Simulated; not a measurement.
# Where Sr_i (8-fold void) puts its levels in the gap of SrO (Fm-3m)

Wanted: the transition levels of a self-interstitial in SrO (Fm-3m), from a cell of 54 host atoms with 1 Sr put in.

Main program and level: unnamed code; place-levels on r2SCAN runs: charge-transition levels and formation energies with image-charge correction and potential alignment at the atomic sites; PAW set soft_1.

## 1. Set-up

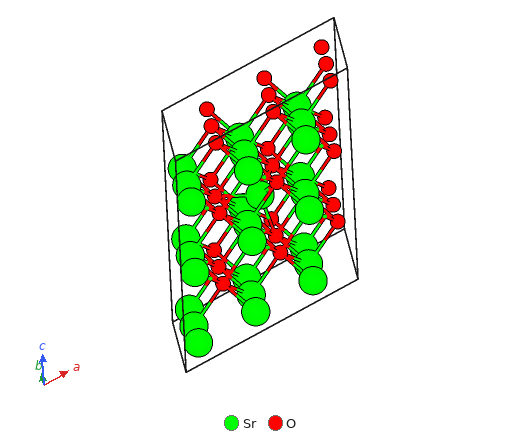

The starting structure, seen slightly off an axis (strontium green, oxygen red). Bonds to atoms that aren't drawn are left out.

The cell holds 55 atoms: 28 Sr and 27 O. Its edges and angles: a = 10.947 Å, b = 10.947 Å, c = 10.947 Å, α = 60.0°, β = 60.0°, γ = 60.0°. It derives from SrO (space group Fm-3m). Nearest the centre at fractional (0.250, 0.250, 0.917): Sr55 at 0.00 Å, O26 at 2.23 Å, Sr1 at 2.23 Å, Sr11 at 2.23 Å, O20 at 2.23 Å, Sr23 at 2.23 Å, O8 at 2.23 Å, O30 at 2.23 Å.

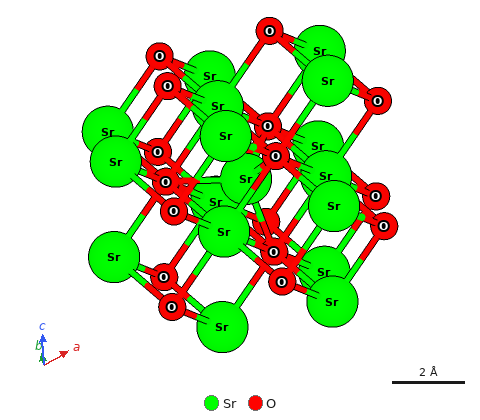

The atoms within 5 Å of the centre.

Coordinates:

```xyz
55
Lattice="0.0000 7.7404 7.7404 7.7404 0.0000 7.7404 7.7404 7.7404 0.0000" Properties=species:S:1:pos:R:3 pbc="T T T"
Sr    2.5801    2.5801    2.5801
O     0.0000    0.0000    0.0000
Sr    5.1603    5.1603    2.5801
O     2.5801    2.5801    0.0000
Sr    7.7404    7.7404    2.5801
O     5.1603    5.1603    0.0000
Sr    5.1603    2.5801    5.1603
O     2.5801    0.0000    2.5801
Sr    7.7404    5.1603    5.1603
O     5.1603    2.5801    2.5801
Sr   10.3205    7.7404    5.1603
O     7.7404    5.1603    2.5801
Sr    7.7404    2.5801    7.7404
O     5.1603    0.0000    5.1603
Sr   10.3205    5.1603    7.7404
O     7.7404    2.5801    5.1603
Sr   12.9007    7.7404    7.7404
O    10.3205    5.1603    5.1603
Sr    2.5801    5.1603    5.1603
O     0.0000    2.5801    2.5801
Sr    5.1603    7.7404    5.1603
O     2.5801    5.1603    2.5801
Sr    7.7404   10.3205    5.1603
O     5.1603    7.7404    2.5801
Sr    5.1603    5.1603    7.7404
O     2.5801    2.5801    5.1603
Sr    7.7404    7.7404    7.7404
O     5.1603    5.1603    5.1603
Sr   10.3205   10.3205    7.7404
O     7.7404    7.7404    5.1603
Sr    7.7404    5.1603   10.3205
O     5.1603    2.5801    7.7404
Sr   10.3205    7.7404   10.3205
O     7.7404    5.1603    7.7404
Sr   12.9007   10.3205   10.3205
O    10.3205    7.7404    7.7404
Sr    2.5801    7.7404    7.7404
O     0.0000    5.1603    5.1603
Sr    5.1603   10.3205    7.7404
O     2.5801    7.7404    5.1603
Sr    7.7404   12.9007    7.7404
O     5.1603   10.3205    5.1603
Sr    5.1603    7.7404   10.3205
O     2.5801    5.1603    7.7404
Sr    7.7404   10.3205   10.3205
O     5.1603    7.7404    7.7404
Sr   10.3205   12.9007   10.3205
O     7.7404   10.3205    7.7404
Sr    7.7404    7.7404   12.9007
O     5.1603    5.1603   10.3205
Sr   10.3205   10.3205   12.9007
O     7.7404    7.7404   10.3205
Sr   12.9007   12.9007   12.9007
O    10.3205   10.3205   10.3205
Sr    9.0305    9.0305    3.8702
```

The host's dielectric constants go in as inputs: 3.86 for the electrons alone, 21.43 with the ions, computed on the host (DFPT, PBEsol, on the r2SCAN cell), and a cell off the functional's own equilibrium shifts the ionic part.

The cell's shortest repeat is 10.9 Å.

## 2. Charge states

Levels follow from differences of total energies between charge states, each relaxed by itself.

Random displacements of about 0.05 Å break the site symmetry at the start, so that the relaxation can reach a distorted minimum if there is one. Forces are taken at one point at (¼, ¼, ¼). The cell holds 1 electron more than the neutral one, with a uniform background that keeps it neutral on the whole. The electron count is odd, so at least one spin is unpaired; this run locks the moment at 1 μB.

The sampling was tested on the host first: at the k-points planned (1x1x1 shifted 0.25 0.25 0.25) its energy lies 0.003 eV an atom from the dense-mesh value, under the bound of 0.02 eV set for this test; that bounds the host's error, not the defect's.

One of the inputs; charge, spin and start change from state to state.

File qm1_M1.relax/input.yaml:

```yaml
crystal:
  lattice:
    - [0.0, 2.58013597, 2.58013597]
    - [2.58013597, 0.0, 2.58013597]
    - [2.58013597, 2.58013597, 0.0]
  atoms:
    - { symbol: Sr, position: [0.5, 0.5, 0.5] }
    - { symbol: O, position: [0.0, 0.0, 0.0] }
  supercell: [3, 3, 3]
  defects: [{ interstitial: { symbol: Sr, position: [0.25, 0.25, 0.916667] } }]
total_charge: -1
basis:
  ecutwfc: 500
  xc_grid: 2
hamiltonian:
  xc: r2scan
  pseudopotentials: { kind: paw, paw: { folder: soft_1 } }
kpoints:
  mp_grid: { grid: [1, 1, 1], shift: [0.25, 0.25, 0.25] }
magnetization:
  spin_polarized: true
  initial_magnetization: 1
  spin_locking: { lock_magnetization: hard }
scf:
  occupations: { method: fixed }
  max_iter: 80
output:
  forces: true
  charged_corrections: { epsilon: 3.86, static_epsilon: 21.43 }
relax:
  f_tol: 0.02
  max_steps: 80
  random_displacement: { amplitude: 0.05, seed: 9650 }
checkpoint:
  write: "../qm1_M1.relax.run"
  compress: false
  write_wavefunctions: true
  write_every: 100000
```

Command:

```
> dft run input.yaml --threads 8 --pin off --max-ram 15073MiB --backend cpu --events-out ev --progress --plain --runs-dir out
```

Defect states can disperse in a cell of this size, so the energy is taken again at a 2×2×2 shifted mesh, on the relaxed structure.

The run of this state that the levels use, under r2SCAN:

File qm1_M1.point/input.yaml:

```yaml
crystal:
  checkpoint: "../qm1_M1.relax.run"
  host: checkpoint
total_charge: -1
basis:
  ecutwfc: 500
  xc_grid: 2
hamiltonian:
  xc: r2scan
  pseudopotentials: { kind: paw, paw: { folder: soft_1 } }
kpoints:
  mp_grid: { grid: [2, 2, 2], shift: [0.5, 0.5, 0.5] }
magnetization:
  spin_polarized: true
  initial_magnetization: 1
  spin_locking: { lock_magnetization: hard }
scf:
  occupations: { method: fermi_dirac, width: 0.01 }
  max_iter: 80
output:
  forces: true
  eigenvalues: true
  charged_corrections:
    epsilon: 3.86
    static_epsilon: 21.43
    defect_position: [0.25, 0.25, 0.916667]
  eigenstates: { localisation: true }
  populations: true
  efg: {}
checkpoint:
  read: "../qm1_M1.relax.run"
  write: "../qm1_M1.point.run"
  compress: false
  write_wavefunctions: false
  write_every: 100000
```

Relaxations under r2SCAN at one point at (¼, ¼, ¼); times on 8 threads of Arm Neoverse N1, shared host:

| charge | moment (μB) | occupations | outcome | steps | largest displacement against the far atoms (Å) | time |
| --- | --- | --- | --- | --- | --- | --- |
| −1 | 1 | fixed | converged | 9 | 0.45 | 9.3 min |
| 0 | 0 | fixed | converged | 9 | 0.47 | 4.6 min |
| +1 | 1 | fixed | converged | 10 | 0.47 | 9.1 min |
| +2 | 0 | fixed | converged | 7 | 0.48 | 3.5 min |
| 0 | 2 | fixed | converged | 7 | 0.46 | 7.7 min |

Single points under r2SCAN at a 2×2×2 shifted mesh; times on 8 threads of Arm Neoverse N1, shared host:

| charge | moment (μB) | occupations | outcome | time |
| --- | --- | --- | --- | --- |
| −1 | 1 | fermi-dirac | converged | 6 min |
| 0 | 0 | fermi-dirac | converged | 2.5 min |
| +1 | 1 | fermi-dirac | converged | 5.2 min |
| +2 | 0 | fermi-dirac | converged | 2.4 min |
| 0 | 2 | fermi-dirac | converged | 7.1 min |

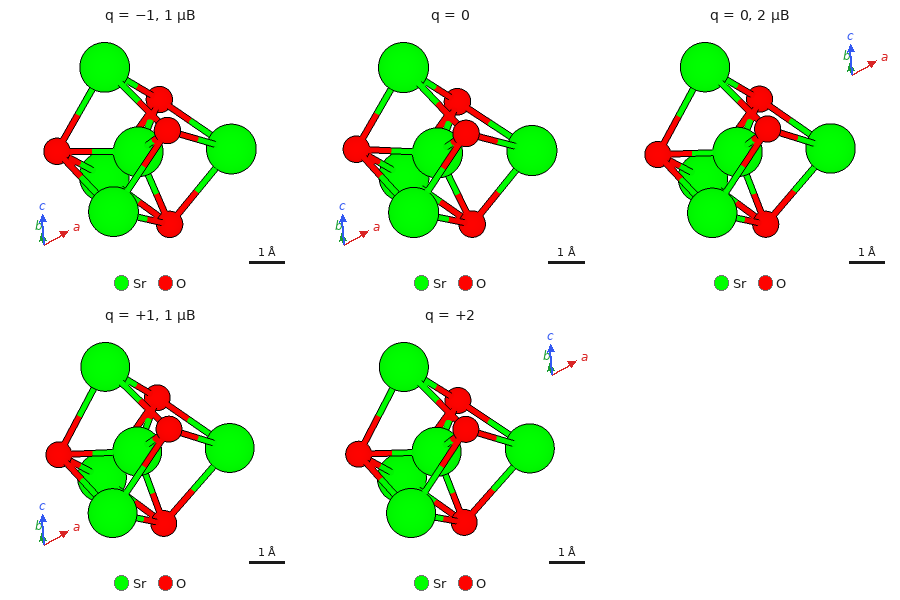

The structures near the centre after relaxation with r2SCAN, by charge.

Distances (Å) from Sr55 to the nearest atoms after relaxation with r2SCAN:

| charge | moment (μB) | 1. | 2. | 3. | 4. | 5. | 6. |
| --- | --- | --- | --- | --- | --- | --- | --- |
| −1 | 1 | O 2.33 | O 2.33 | O 2.34 | O 2.35 | Sr 2.66 | Sr 2.67 |
| 0 | 0 | O 2.32 | O 2.32 | O 2.33 | O 2.33 | Sr 2.67 | Sr 2.68 |
| 0 | 2 | O 2.31 | O 2.31 | O 2.31 | O 2.32 | Sr 2.68 | Sr 2.69 |
| +1 | 1 | O 2.29 | O 2.29 | O 2.29 | O 2.30 | Sr 2.70 | Sr 2.70 |
| +2 | 0 | O 2.27 | O 2.27 | O 2.27 | O 2.27 | Sr 2.71 | Sr 2.72 |

## 3. place-levels, r2SCAN

A charged cell interacts with its images and the background, and its potential has another zero than the host's. place-levels removes the first by a point-charge model, screened by the static dielectric constant since the ions have relaxed around the charge, and the second by comparing potentials at atoms far from the defect.

The host is a run of the defect-free crystal in the same cutoffs, grids and k-points, so that basis and sampling errors cancel in part in the differences. Its band edges come from a run of the primitive cell that searches the zone for them. Chemical potentials are energies per atom of Sr (fcc), run with the same functional and cutoff.

File levels.point.yaml:

```yaml
host:
  run: host.point.run
  levels_from: { run: edges.point.run }
states: [qm1_M1.point.run, q0.point.run, qp1_M1.point.run, qp2.point.run, q0_M2.point.run]
geometry_from:
  qm1_M1.point.run: qm1_M1.relax.run
  q0.point.run: q0.relax.run
  qp1_M1.point.run: qp1_M1.relax.run
  qp2.point.run: qp2.relax.run
  q0_M2.point.run: q0_M2.relax.run
chemical_potentials:
  Sr:
    energy: -3555.131429
    dataset: "<sha256 of the dataset>"
epsilon: 3.86
static_epsilon: 21.43
vertical:
  - { from: qm1_M1.point.run, to: qm1_M1.point_neutral.run }
  - { from: qp1_M1.point.run, to: qp1_M1.point_neutral.run }
  - { from: qp2.point.run, to: qp2.point_neutral.run }
```

Command:

```
> dft place-levels levels.point.yaml -- --threads 8 --pin off --max-ram 15073MiB
```

Numbers of over 12 decimals in the logs are rounded to 6 here.

The program printed:

```text
[... repeated set-up lines and file paths are left out, and long positions are rounded to six places ...]
(+2/+1) 3.663 eV above the valence edge, 0.136 eV under the conduction edge
(+1/0) 3.816 eV above the valence edge, in the conduction band; not on the lower envelope
(0/-1) 3.804 eV above the valence edge (+4.154 eV without the band-filling correction), in the conduction band; not on the lower envelope
(+1/-1) 3.810 eV above the valence edge (+3.985 eV without the band-filling correction), in the conduction band: charges between them are lowest nowhere
formation energy of charge +2: +0.047 eV with the Fermi level at the valence edge
formation energy of charge +1: +3.710 eV with the Fermi level at the valence edge
formation energy of charge 0: +7.526 eV with the Fermi level at the valence edge
formation energy of charge -1: +11.331 eV with the Fermi level at the valence edge
vertical -1 to 0: no energy, since no alignment is typed
  the change from vertical[0].from (qm1_M1.point.run) to vertical[0].to (qm1_M1.point_neutral.run): by its potential at epsilon 3.86 it stands at 0.209 0.211 0.874, with an rms radius of about 4.3 Å (2.5 2.5 2.5 Å across the planes of the cell's vectors); [...]
vertical +1 to 0: no energy, since no alignment is typed
  the change from vertical[1].from (qp1_M1.point.run) to vertical[1].to (qp1_M1.point_neutral.run): by its potential at epsilon 3.86 it stands at 0.185 0.186 0.842, with an rms radius of about 5.3 Å (3.0 3.0 3.0 Å across the planes of the cell's vectors); [...]
vertical +2 to 0: no energy, since no alignment is typed
  the change from vertical[2].from (qp2.point.run) to vertical[2].to (qp2.point_neutral.run): by its potential at epsilon 3.86 it stands at 0.161 0.161 0.828, with an rms radius of about 5.5 Å (3.2 3.2 3.2 Å across the planes of the cell's vectors); [...]
  edges by r2scan of host.levels_from (edges.point.run), its mesh sampled to repeats of 32.84 Å (the valence edge +0.086 eV and the conduction edge -0.223 eV from those of the host's own run), gap 3.799 eV; the host is sampled to repeats of 21.89 Å
  the defect's cells are sampled to repeats of 21.89 Å, like sampling
  charge +2: -115001.0634 eV with its correction of +1.323 eV, at epsilon 21.43, aligned at sites: +0.4627 eV, mean over 22 atomic sites at or beyond 5.47 Å from the defect at [0.2500, 0.2500, 0.9167], with +0.000000 for the charge's moments and without [...]
  charge +1: -114989.8842 eV with its correction of +0.594 eV, at epsilon 21.43, aligned at sites: +0.4941 eV, mean over 22 atomic sites at or beyond 5.47 Å from the defect at [0.2500, 0.2500, 0.9167], with +0.000000 for the charge's moments and without [...]
  charge 0: +0.000 eV for its dipole among its images, +0.000 omitted
  charge -1: -114966.8825 eV with its correction of -0.418 eV, at epsilon 21.43, aligned at sites: +0.5174 eV, mean over 22 atomic sites at or beyond 5.47 Å from the defect at [0.2500, 0.2500, 0.9167], with +0.000000 for the charge's moments and without [...]
  charge 0: states[4] (q0_M2.point.run) stands 0.231 eV higher, with a moment of 2.00 μB against 0.00
  states[4] (q0_M2.point.run): levels filled in part (TS 0.005 eV): its energy is of no whole electron's
  of states[3] (qp2.point.run): how wide its charge is, is not read beside other atoms or cores, and a band state would take no correction. [...]
  of states[2] (qp1_M1.point.run): how wide its charge is, is not read beside other atoms or cores, and a band state would take no correction. [...]
  of states[1] (q0.point.run): its alignment with the host at atomic sites is doubtful: the mean over the far sites moves by -0.1274 eV from their farther parts to their nearer, more than 0.05 eV. [...]
  of states[0] (qm1_M1.point.run): it parts from the run at its places by a charge that spreads by about 2.5 Å along one vector (1.5 Å or more is wide), by its potential at epsilon 3.86, taken for that of held ions (one typed too small widens it), where the [...]
  of states[4] (q0_M2.point.run): its alignment with the host at atomic sites is doubtful: the mean over the far sites moves by -0.1081 eV from their farther parts to their nearer, more than 0.05 eV. [...]
  of vertical[0].from (qm1_M1.point.run): its displacements don't fall off away from the defect: farther atoms stand 0.014 Å off the host's places. [...]
  of vertical[0].to (qm1_M1.point_neutral.run): its displacements don't fall off away from the defect: farther atoms stand 0.014 Å off the host's places. [...]
  of vertical[1].from (qp1_M1.point.run): its displacements don't fall off away from the defect: farther atoms stand 0.014 Å off the host's places. [...]
  of vertical[1].to (qp1_M1.point_neutral.run): its displacements don't fall off away from the defect: farther atoms stand 0.014 Å off the host's places. [...]
  of vertical[2].from (qp2.point.run): its displacements don't fall off away from the defect: farther atoms stand 0.011 Å off the host's places. [...]
  vertical[2].to (qp2.point_neutral.run): levels filled in part (TS 0.007 eV): its energy is of no whole electron's
  of vertical[2].to (qp2.point_neutral.run): its displacements don't fall off away from the defect: farther atoms stand 0.011 Å off the host's places. [...]
```

It took 1.1 s on 8 threads of Arm Neoverse N1, shared host.

Under r2SCAN the gap is 3.80 eV, (+2/+1) 3.66, (+1/0) 3.82 (outside the gap), (0/−1) 3.80 (outside the gap) (with band filling) eV.

Levels between the charges placed, in eV above the valence top:

|  | gap (eV) | (+2/+1) | (+1/0) | (0/−1) |
| --- | --- | --- | --- | --- |
| r2SCAN | 3.80 | 3.66 | 3.82 | 3.80 |

Corrections by state:

| charge | moment (μB) | image terms and alignment (eV) | band filling (eV) | ε used | over the lowest of its charge, as the program ranks them, band filling apart (eV) |
| --- | --- | --- | --- | --- | --- |
| +2 | 0.0 | 1.323 | - | 21.43 | 0.000 |
| +1 | 1.0 | 0.594 | - | 21.43 | 0.000 |
| 0 | 0.0 | 0.000 | - | - | 0.000 |
| −1 | 1.0 | -0.418 | -0.349 | 21.43 | 0.000 |
| 0 | 2.0 | 0.000 | - | - | 0.231 |

The charged structures listed were also run neutral, and place-levels reads from each pair, by the potential or the spins, how wide the charge is by which they differ; that can be the carrier of either run.

| charge | rms radius (Å) | spread where it is widest against the cell (Å) | wide from (Å) | reading |
| --- | --- | --- | --- | --- |
| +2 | 5.5 | 3.17 | 1.55 | wide |
| +1 | 5.3 | 3.05 | 1.55 | wide |
| −1 | 4.3 | 2.51 | 1.55 | wide |

The neutral runs of these pairs need not share the spin of the lowest neutral state, and very wide values only mean spread over the cell.

From the program's caveats on the states, each cut to its opening words:

- charge +2, +1 (1 μB): how wide its charge is, is not read beside other atoms or cores, and a band state would take no correction
- charge +2: its alignment with the host at atomic sites is doubtful: the mean over the far sites moves by -0.0975 eV from their farther parts to their nearer, more than [...]
- charge +2: its displacements don't fall off away from the defect: farther atoms stand 0.011 Å off the host's places
- charge +1 (1 μB): its alignment with the host at atomic sites is doubtful: the mean over the far sites moves by -0.1158 eV from their farther parts to their nearer, more than [...]
- charge +1 (1 μB), −1 (1 μB): its displacements don't fall off away from the defect: farther atoms stand 0.014 Å off the host's places
- charge +1 (1 μB): its moments are held at its close (magnetization.spin_locking), by a field of 0.014 eV a Bohr magneton, and its energy and levels are of the state that this [...]
- charge +1 (1 μB), −1 (1 μB), 0 (2 μB): flagged: stability check not made
- charge 0: its alignment with the host at atomic sites is doubtful: the mean over the far sites moves by -0.1274 eV from their farther parts to their nearer, more than [...]
- charge 0: its displacements don't fall off away from the defect: farther atoms stand 0.022 Å off the host's places
- charge −1 (1 μB): it parts from the run at its places by a charge that spreads by about 2.5 Å along one vector (1.5 Å or more is wide), by its potential at epsilon 3.86, taken [...]
- charge −1 (1 μB): a band-filling correction moves a carrier to the host's band edge, which changes its energy by -0.349 eV
- charge −1 (1 μB): its alignment with the host at atomic sites is doubtful: the mean over the far sites moves by -0.1239 eV from their farther parts to their nearer, more than [...]
- charge −1 (1 μB): the host's ions (past the first shell or, of a walk that freed a part, those that it held) aren't shown at rest: they stand up to 0.073 Å off their sites, 1.38 [...]
- charge −1 (1 μB): its moments are held at its close (magnetization.spin_locking), by a field of 0.119 eV a Bohr magneton, and its energy and levels are of the state that this [...]

Chemical potentials of the elements' reference phases, run alike. Formation energies (elemental references), with the Fermi level at the valence top and at the conduction bottom (gap 3.80 eV):

| charge | at valence top (eV) | at conduction bottom (eV) | correction included (eV) |
| --- | --- | --- | --- |
| +2 | 0.05 | 7.64 | 1.32 |
| +1 | 3.71 | 7.51 | 0.59 |
| 0 | 7.53 | 7.53 | 0.00 |
| −1 | 11.33 | 7.53 | -0.77 |

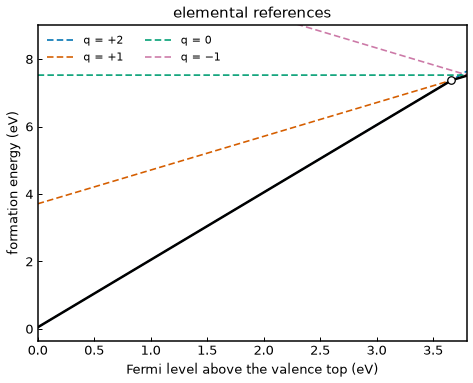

Formation energy against Fermi level; the thick line follows the lowest charge state and circles mark the transition levels.

Charge transition levels, in eV, zero at the valence-band top of the host:

|  | conduction bottom | valence top |
| --- | --- | --- |
| Sr_i (8-fold void) | 3.80 | 0.00 |

|  | level | energy (eV) |
| --- | --- | --- |
| Sr_i (8-fold void) | (+2/+1) | 3.66 |
| Sr_i (8-fold void) | (+1/−1) | 3.81 |

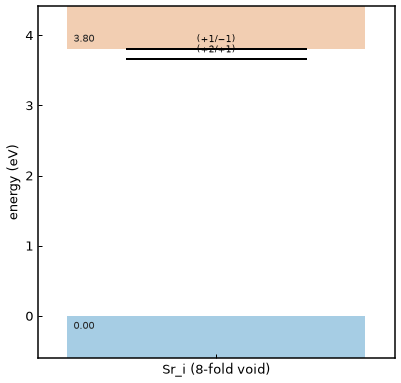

Charge transition levels. Shaded: valence and conduction bands.

(Continued in part 2 of 2.)

[Logs are printed without paths, hosts, clocks, repeated set-up lines and the standing remarks that a program may print on its own settings, such as how far it seeks lower states.]

[Hosts, paths, dates, database ids (printed as entryN), source tags and the programs' standing remarks are cut or masked in the printed files.]

[Where a table of states has a column of steps, it counts the stored structures, which are thinned; the runs took as many ionic steps or more.]

[A defect's name tells the site on which it was built; relaxed atoms can leave that site.]

[For some hosts the program warned that the k-mesh of the response run may be too coarse for force constants and the static dielectric constant; such warnings are not shown here.]
